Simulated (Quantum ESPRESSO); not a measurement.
Two runs for the Al L₃ edge of atom 4 in Dy3AlC (Pm-3m). Run A: Quantum ESPRESSO XSpectra, LDA, excited-electron core hole (neutral cell), 10-atom cell with 6.9 Å between holes, 6×6×6 k points, dipole transitions, Lorentzian half width 0.4 eV, without spin-orbit coupling. Run B differs in one choice.

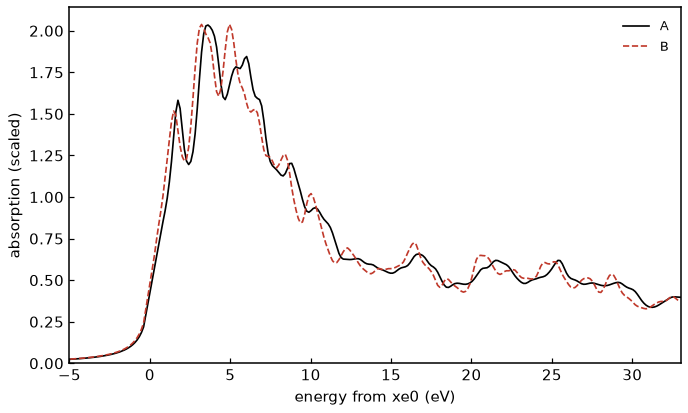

Energy from the energy zero of the input (xe0, at the border of filled and empty states); intensity scaled to a mean of 1 over the first 20 eV.

Q: What was changed?
a) the radius of the reconstruction
b) the size of the supercell
c) the broadening
d) the k mesh of the field

(b): run B changes the supercell atoms from 10 to 5. The scaled spectrum changes by 12 % r.m.s. Another feature, at 5.0 eV (2.04), becomes the highest below 16 eV; the one at 3.6 eV (2.03) is now at 3.2 eV (2.04). Other settings could leave a like mark; this is the one that was changed.

Measured cost of this study's runs, whether or not they are used above (LDA, Dy3AlC, cutoff 40 Ry), all on 4 MPI ranks of AMD EPYC 9R45 (Zen 5), shared host:

| program | run | atoms | k-mesh | core hole | wall time |
| --- | --- | --- | --- | --- | --- |
| Quantum ESPRESSO's pw.x | SCF | 5 | 6×6×6 | – | 9.4 s |
| Quantum ESPRESSO's pw.x | SCF | 10 | 5×5×5 | XCH | 22 s |
| Quantum ESPRESSO's xspectra.x | absorption spectrum | 10 | 6×6×6 | XCH | 5.1 min |
| Quantum ESPRESSO's pw.x | SCF | 5 | 5×5×5 | XCH | 7.8 s |
| Quantum ESPRESSO's xspectra.x | absorption spectrum | 5 | 6×6×6 | XCH | 51 s |

Each time is that of one step. Some steps read the files of earlier runs, which need not all be listed here.

[Hosts, paths, dates, database ids (printed as entryN), source tags and the programs' standing remarks are cut or masked in the printed files.]

[Lists of maxima count a maximum above −3 eV only where it reaches 4 % of the highest in the window and stands out from its surroundings by 2 % of it (1.5 % where it reaches 55 %); shoulders and weaker maxima are passed over, and of the rest the first, up to two pre-edge ones and the few strongest are named.]

[This study's Quantum ESPRESSO runs used version 7.5.]
